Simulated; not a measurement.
## STM study: Ti2Pd(001) (I4/mmm bulk, 8 atomic planes (those closer than 0.6 Å count as one), 12 Å, Ti-terminated, slab composition Ti3Pd)

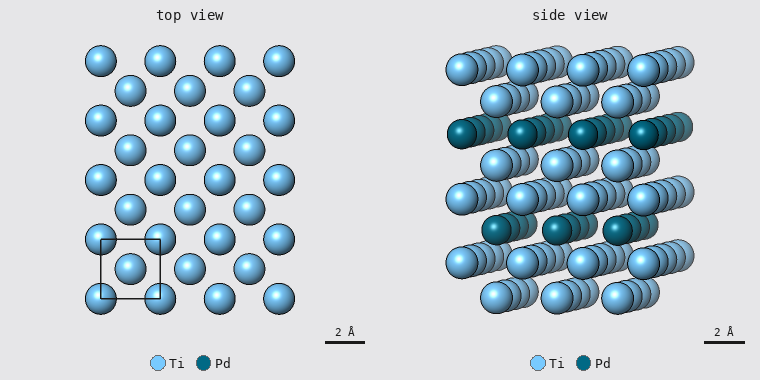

The relaxed structure from above and from the side.

Method: DFT PBEsol, scalar-relativistic, plane waves, PAW. Cutoff 420 eV, 16 × 16 k-points, Gaussian smearing 0.1 eV, dipole correction. The slab is a cut without reconstruction beyond its cell, at the source's lattice constants, with its lower half held fixed and the rest relaxed. No spin polarisation. The run couldn't confirm all of its levels under its output density. The run warns that the functional's potential is rough in the thin density of the vacuum, where the tip is; weak contrasts and barriers may feel it.

Model: Tersoff–Hamann, s-wave tip, no tip–sample forces. Bias windows are sharp sums over the levels of the k mesh.

```cif
data_structure
_symmetry_space_group_name_H-M 'P 1'
_symmetry_Int_Tables_number 1
_cell_length_a 3.0900
_cell_length_b 3.0900
_cell_length_c 31.8637
_cell_angle_alpha 90.000
_cell_angle_beta 90.000
_cell_angle_gamma 90.000
_cell_volume 304.24
loop_
_atom_site_label
_atom_site_type_symbol
_atom_site_fract_x
_atom_site_fract_y
_atom_site_fract_z
_atom_site_occupancy
Ti1 Ti 0.50000 0.50000 0.31384 1
Ti2 Ti 0.00000 0.00000 0.37063 1
Pd1 Pd 0.50000 0.50000 0.42112 1
Ti3 Ti 0.00000 0.00000 0.47160 1
Ti4 Ti 0.50000 0.50000 0.52395 1
Pd2 Pd 0.00000 0.00000 0.57478 1
Ti5 Ti 0.50000 0.50000 0.62512 1
Ti6 Ti 0.00000 0.00000 0.67707 1
```

The last single point, restarted from the relaxation's density, took 7.5 min on 1 thread of Arm Neoverse N1, with other jobs on the host, peak memory 1 GiB.

## 1. One image

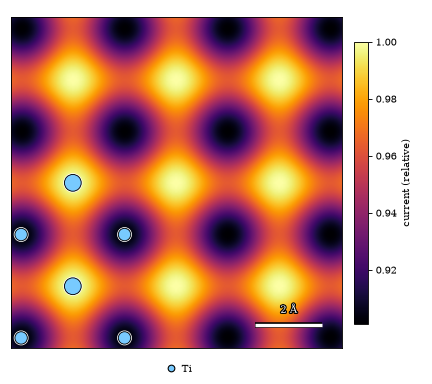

Constant-height image 3.5 Å above the topmost atom of this surface, sample bias +1.50 V. The atoms seen from above are drawn over one corner (deeper ones smaller).

What lies under the maxima and minima of this image?

Answer. The brightest spots lie over the top Ti atoms; the darkest points are over the sites above the Ti atoms 1.7 Å below the top plane. The brightest point carries 1.1 times the current of the darkest. So weak a contrast (1.11 times) depends on the k-mesh and on the tip.

## 2. Approach curves

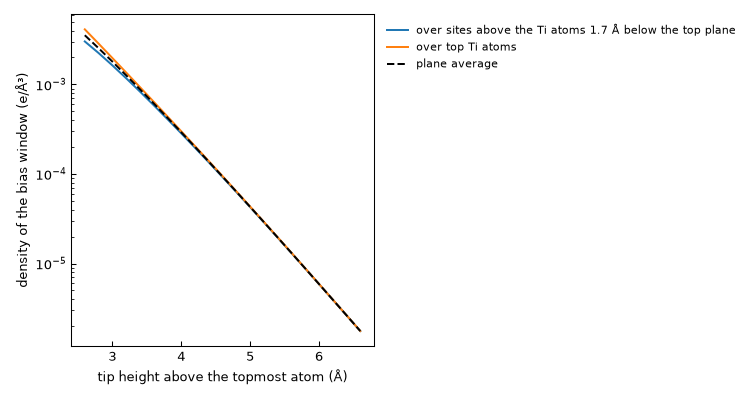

Approach curves over this surface at a sample bias of +0.50 V.

How fast does the current decay, and what apparent barrier height does that imply?

Answer. Near 4 Å the plane average falls as exp(−1.87 z/Å), a factor of 6.5 per ångström, which gives an apparent barrier of 3.3 eV (0.952 eV Å² times the slope squared). The vacuum level lies 3.59 eV above zero bias. The upper edge of the window lies 3.09 eV under it. The curve is still bending at 4 Å, since the potential hasn't yet risen to the vacuum level: further out the slope reaches 2.01 per Å, an apparent barrier of 3.9 eV. That far value is above 3.09 eV. At 4 Å the 0.25 eV of states nearest the upper edge carry 6 % of the density. The value exceeds even the 3.59 eV between the vacuum level and the deepest states of the window, so their depth alone doesn't explain it. States away from the zone centre decay faster, since their momentum along the surface adds to the barrier, and that may account for the rest.

## 3. States by depth

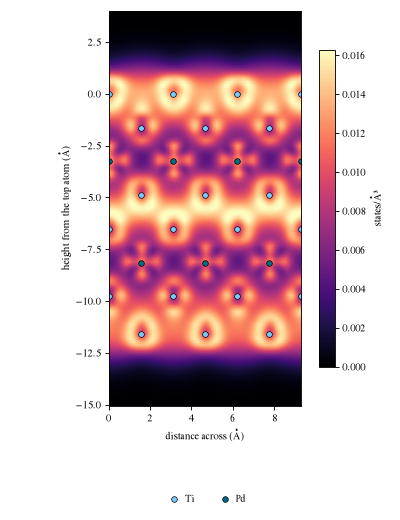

Density of all states between −0.50 and −0.25 eV (zero: the Fermi level) of this surface: side view, averaged along the second cell vector.

The picture shows the smooth PAW orbitals' density alone, which lacks about 27 % of these states' charge, near the nuclei; the shares below count all of it.

Where in the slab do these states sit?

Answer. The window holds 2 states per cell. Shares by plane (space cut midway between planes), top to bottom: Ti 18 %, Ti 11 %, Pd 9 %, Ti 13 %, Ti 13 %, Pd 9 %, Ti 12 %, Ti 16 %; the outer planes' shares include the vacuum, and density in a gap between layers is shared out between the planes on either side. The outer planes of both faces hold more than their share.

## 4. Bias series

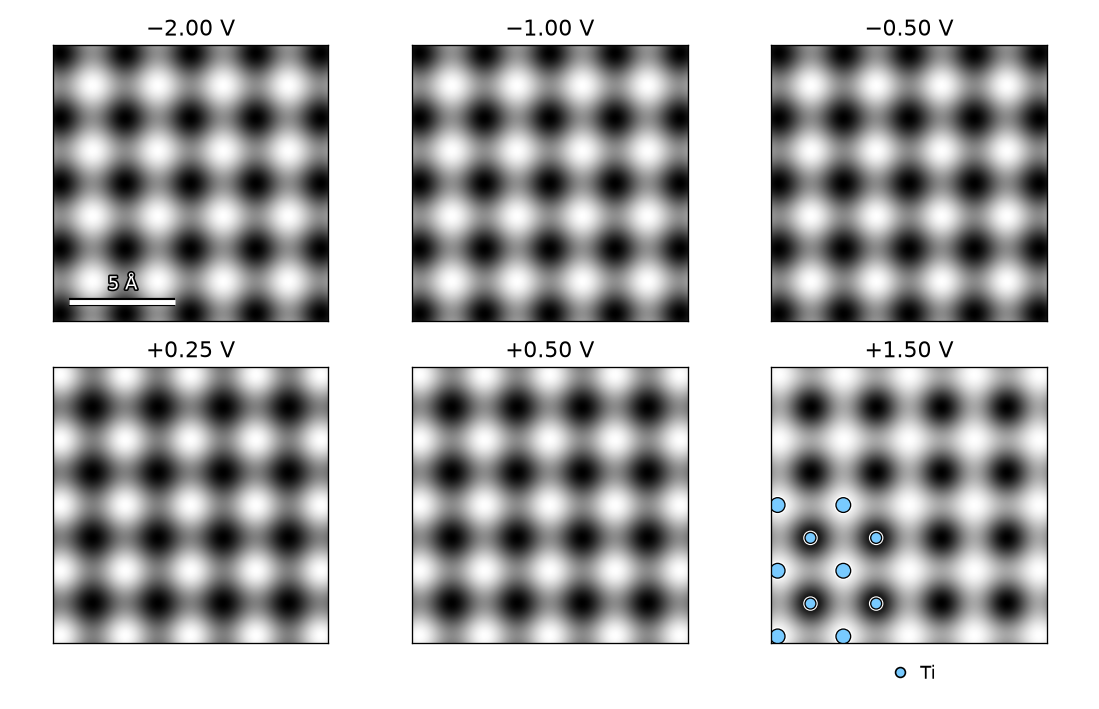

Constant-current images of this surface at 6 sample biases, each on its own colour scale; the last has the atoms seen from above drawn over one corner (deeper ones smaller).

How do the images change with bias?

Answer.
```csv
bias,set point (e/Å³),corrugation,brightest over
−2.00 V,4.7 × 10⁻⁴,8 pm,sites above the Ti atoms 1.7 Å below the top plane
−1.00 V,4.3 × 10⁻⁴,7 pm,sites above the Ti atoms 1.7 Å below the top plane
−0.50 V,4.0 × 10⁻⁴,4 pm,sites above the Ti atoms 1.7 Å below the top plane
+0.25 V,6.9 × 10⁻⁴,6 pm,top Ti atoms
+0.50 V,7.4 × 10⁻⁴,6 pm,top Ti atoms
+1.50 V,1.8 × 10⁻³,6 pm,top Ti atoms
```

The slab has states at the Fermi level, so this model gives a current down to small biases. Its work function (top face) is 3.59 eV.

The weakest contrasts here depend on the k mesh and on the tip.
